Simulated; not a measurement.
# GeS and GeSe: how the bands change down the column

GeS and GeSe in single layers of one structure, both calculated with the PBE functional. They differ in one element alone, S and Se, which stand in one column of the periodic table. Each panel has its zero at its own valence-band top.

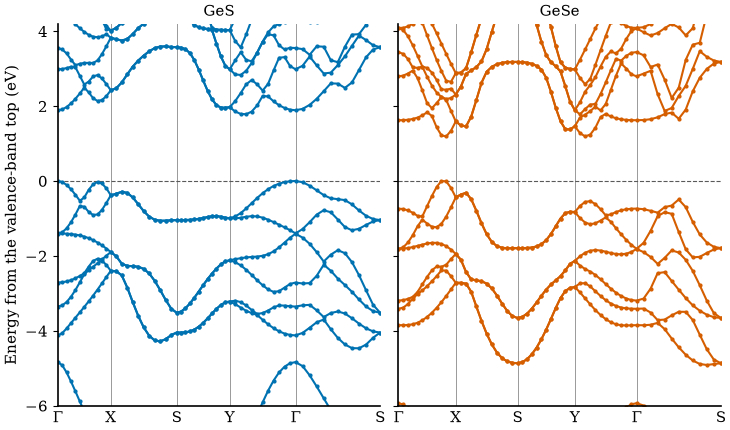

| compound | a (Å) | gap on the path (eV) | kind | valence top | conduction bottom |
| --- | --- | --- | --- | --- | --- |
| GeS | 4.52 | 1.78 | indirect | Γ | between Y and Γ (about 25 % of the way from Y) |
| GeSe | 4.28 | 1.19 | nearly direct | between X and Γ (about 25 % of the way from X) | between X and Γ (about 17 % of the way from X) |

From GeS to GeSe the gap falls, from 1.78 to 1.19 eV. GeS is indirect and GeSe is nearly direct. Spin–orbit coupling is left out, which matters most for the heaviest of them.

Wall times of the underlying runs (SCF and bands, PBE, 4 atoms, k-mesh 6×7×1, cutoff 420 eV), all on 4 threads of Intel Xeon Platinum 8488C (Sapphire Rapids), shared host:

| formula | wall time |
| --- | --- |
| GeS | 5.5 s |
| GeSe | 8.8 s |
